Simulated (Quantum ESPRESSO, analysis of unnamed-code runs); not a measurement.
# BP (F-43m):H_P (+1), modes by finite differences (Quantum ESPRESSO), part 2 of 2

Aim: the highest vibrational modes at H_P in BP (F-43m), charge +1, from forces under small displacements. Model: a cell of 54 host atoms with 1 P taken out and 1 H put in.

Quantum ESPRESSO 7.5; Quantum ESPRESSO plane-wave DFT, PBE, JTH 2.0 PBE potentials; relaxation and finite-displacement force constants of a defect supercell.

So far: The starting structure; Relaxation.

## (2) Relaxation (continued)

Level of this step: Quantum ESPRESSO plane-wave DFT, PBE, JTH 2.0 PBE potentials; relaxation of all atoms of a defect supercell at fixed charge in a uniform background (Quantum ESPRESSO).

The steps of the relaxation (22 of 27):

```
step  energy less that of the first step (eV)
   0                                   0.0000
   1                                  -0.9438
   2                                  -1.4439
   4                                  -1.7824
   5                                  -2.0074
   6                                  -2.2646
   7                                  -2.5597
   9                                  -3.2412
  10                                  -3.2860
  11                                  -3.3372
  12                                  -3.3662
  14                                  -3.4061
  15                                  -3.4148
  16                                  -3.4218
  17                                  -3.4252
  19                                  -3.4280
  20                                  -3.4290
  21                                  -3.4296
  22                                  -3.4299
  24                                  -3.4302
  25                                  -3.4302
  26                                  -3.4303
```

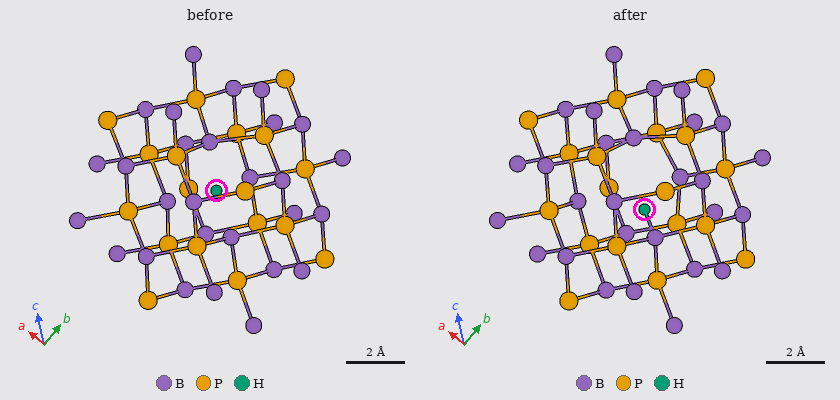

Before and after: the atoms that start within 5 Å of the centre. H10, which moves most, is ringed if it is among them.

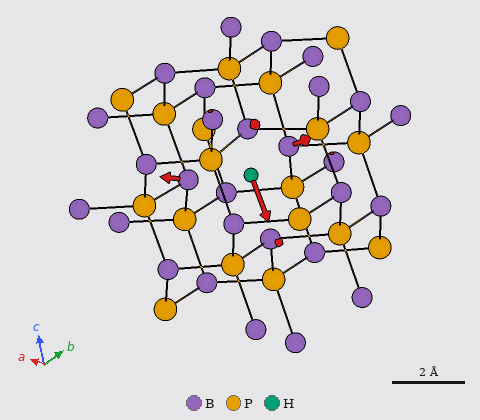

Displacements in the relaxation near the centre, exaggerated; the longest in the cell stands for 0.81 Å.

The atoms that moved most (Å):

```
atom      dx      dy      dz  length
 H10  -0.456  -0.480   0.464   0.808
 B17   0.227  -0.320  -0.247   0.463
 B29  -0.167   0.275  -0.190   0.373
 B35   0.165   0.021   0.232   0.285
 B33   0.036  -0.074   0.173   0.192
 B53   0.033   0.023  -0.035   0.054
 B49   0.012   0.030  -0.034   0.047
 P46  -0.042   0.017   0.000   0.045
```

From the first step to the last the energy fell by 3.430 eV, and the largest move was 0.81 Å (H10).

## (3) Displaced atoms

Forces at +u and −u give one row of force constants by a central difference; the threshold is tighter, since small differences of forces are read.

5 atoms, the light atom and those nearest to it (P8, H10, P14, P26 and B33) are moved by ±0.015 Å along x, y and z, one at a time: 30 runs. The first:

Input file pw.in:

```
&CONTROL
  calculation = 'scf'
  prefix = 'pwscf'
  outdir = './tmp'
  pseudo_dir = './pseudo'
  tprnfor = .true.
  disk_io = 'low'
/
&SYSTEM
  ibrav = 0
  nat = 54
  ntyp = 3
  ecutwfc = 40
  ecutrho = 240
  nbnd = 114
  occupations = 'smearing'
  smearing = 'fd'
  degauss = 0.00073499
  nspin = 2
  starting_magnetization(1) = 0.1667
  starting_magnetization(2) = 0.1
  starting_magnetization(3) = 0.5
  tot_magnetization = 1
  tot_charge = 1
  nosym = .true.
/
&ELECTRONS
  conv_thr = 1d-09
  electron_maxstep = 100
  mixing_beta = 0.3
  startingpot = 'file'
  startingwfc = 'file'
/
ATOMIC_SPECIES
B     10.8100 B.GGA_PBE-JTH.UPF
P     30.9738 P.GGA_PBE-JTH.UPF
H      1.0080 H.GGA_PBE-JTH.UPF
CELL_PARAMETERS angstrom
   0.0000000000    6.8207983524    6.8207983524
   6.8207983524    0.0000000000    6.8207983524
   6.8207983524    6.8207983524    0.0000000000
ATOMIC_POSITIONS crystal
B     -0.0003690697   -0.0014187641    0.0015360393
P      0.2499874776    0.2481451528    0.2518396798
[... 7 atom lines left out ...]
H      0.2856076160    0.6170435477    0.4768740878
[... 5 atom lines left out ...]
P      0.2487771806    0.9155607598    0.5833912218
B     -0.0394622183    0.6782392706    0.6812593687
[... 11 atom lines left out ...]
B      0.3467039356    0.2920472532    0.6812925381
[... 3 atom lines left out ...]
B      0.3376136669    0.6691457942    0.3219587213
[... 1 atom line left out ...]
B      0.3466693838    0.6781662912    0.6811578442
[... 18 atom lines left out ...]
P      0.9164568657    0.9154388489    0.9184024193
K_POINTS gamma
```

On the command line:

```sh
$ OMP_NUM_THREADS=1 mpirun -n 4 pw.x -in pw.in > pw.out
```

Output:

```text
[shortened: banners, details of potentials and solvers, and blank lines are left out]
[banner, memory and clock lines left out]
     file B.GGA_PBE-JTH.UPF: wavefunction(s)  2S 0S 2P 0P renormalized
     file P.GGA_PBE-JTH.UPF: wavefunction(s)  0S 0P renormalized
     file H.GGA_PBE-JTH.UPF: wavefunction(s)  1S 0S 0P renormalized
     gamma-point specific algorithms are used
     bravais-lattice index     =            0
     lattice parameter (alat)  =      18.2284  a.u.
     unit-cell volume          =    4282.8437 (a.u.)^3
     number of atoms/cell      =           54
     number of atomic types    =            3
     number of electrons       =       211.00 (up: 106.00, down: 105.00)
     number of Kohn-Sham states=          114
     kinetic-energy cutoff     =      40.0000  Ry
     charge density cutoff     =     240.0000  Ry
     scf convergence threshold =      1.0E-09
     mixing beta               =       0.3000
     number of iterations used =            8  plain     mixing
[...]
total energy              =   -1755.49914376 Ry
     estimated scf accuracy    <       0.00617492 Ry
     total magnetization       =     1.00 Bohr mag/cell
[...]
iteration # 11     ecut=    40.00 Ry     beta= 0.30
[...]
k = 0.0000 0.0000 0.0000 (  9099 PWs)   bands (ev):
    -6.4686  -4.6843  -4.6812  -4.6679  -4.6170  -4.6011  -4.5957  -4.5714
[...]
k = 0.0000 0.0000 0.0000 (  9099 PWs)   bands (ev):
    -6.4515  -4.6573  -4.6547  -4.6516  -4.6062  -4.5888  -4.5835  -4.5560
[...]
the spin up/dw Fermi energies are     9.9019    9.0784 ev
!    total energy              =   -1755.49998482 Ry
[...]
estimated scf accuracy    <          7.3E-10 Ry
[...]
total magnetization       =     1.00 Bohr mag/cell
     absolute magnetization    =     1.20 Bohr mag/cell
     convergence has been achieved in  11 iterations
     Forces acting on atoms (cartesian axes, Ry/au):
     atom    1 type  1   force =    -0.00014627   -0.00011603   -0.00004369
[...]
Total force =     0.014531     Total SCF correction =     0.000058
```

Force on H10 when it is itself moved (eV/Å):

```
move       Fx       Fy       Fz
  −x   0.1224   0.0898  -0.0763
  +x  -0.1072  -0.0743   0.0894
  −y   0.0911   0.1212  -0.0763
  +y  -0.0729  -0.1086   0.0895
  −z  -0.0737  -0.0751   0.1247
  +z   0.0920   0.0908  -0.1086
```

## (4) The modes

The force constants among the moved atoms are symmetrised, corrected on the diagonal by the sum over all atoms, weighted by the masses and diagonalised.

Frequencies (cm⁻¹): 311, 311, 347, 413, 413, 424, 458, 458, 459, 557, 709, 710, 839, 839, 2337.

The highest, neighbours within 1.3 cm⁻¹ together:

```
mode (cm⁻¹)  modes  mostly on  share
       2337      1        H10   0.92
        839      2        H10   0.54
        710      2        H10   0.41
        557      1        B33   0.57
        459      3  3 P atoms   0.99
        424      1  3 P atoms   1.00
        413      2  3 P atoms   0.98
```

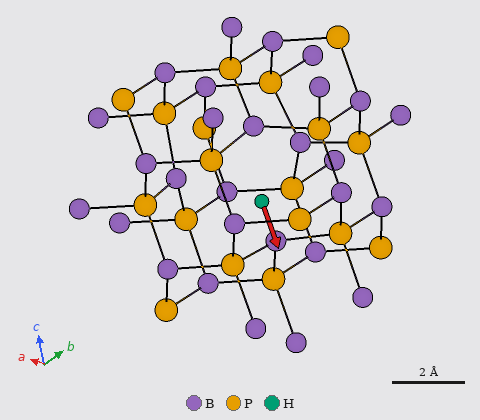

Displacements in the mode at 2337 cm⁻¹; arrows are exaggerated.

With one mass changed (modes that lie mostly on that atom and can be followed):

```
atom  new mass (u)  mode (cm⁻¹)  with the new mass (cm⁻¹)  old over new
 H10         2.014         2337                      1720         1.359
```

## (5) Results

```
atoms displaced      : 5
highest modes        : 2337, 839 (2 modes), 710 (2 modes), 557 cm⁻¹
highest mode lies on : H10, share 0.92
```

**Reading.** The highest mode lies at 2337 cm⁻¹, with a share of 0.92 on H10. In the relaxed cell the nearest neighbours of H10 are B33 at 1.22 Å, P8 at 2.57 Å and P26 at 2.58 Å. A mass of 2.01 u on H10 moves the 2337 cm⁻¹ mode to 1720 cm⁻¹, a ratio of 1.359 against 1.414 for the atom alone on a fixed wall. The host's spectrum isn't part of this session; modes inside it are discrete here only because the other atoms are held. Limits: harmonic modes at zero temperature, one cell at the zone centre, and PBE's own bond lengths, which move frequencies by a few per cent; hydrogen in a bridge or a short hydrogen bond is strongly anharmonic, and modes on the outer displaced atoms depend on the cut.

[Logs are printed without paths, hosts, clocks, repeated set-up lines and the standing remarks that a program may print on its own settings, such as how far it seeks lower states.]

[Hosts, paths, dates, database ids (printed as entryN), source tags and the programs' standing remarks are cut or masked in the printed files.]
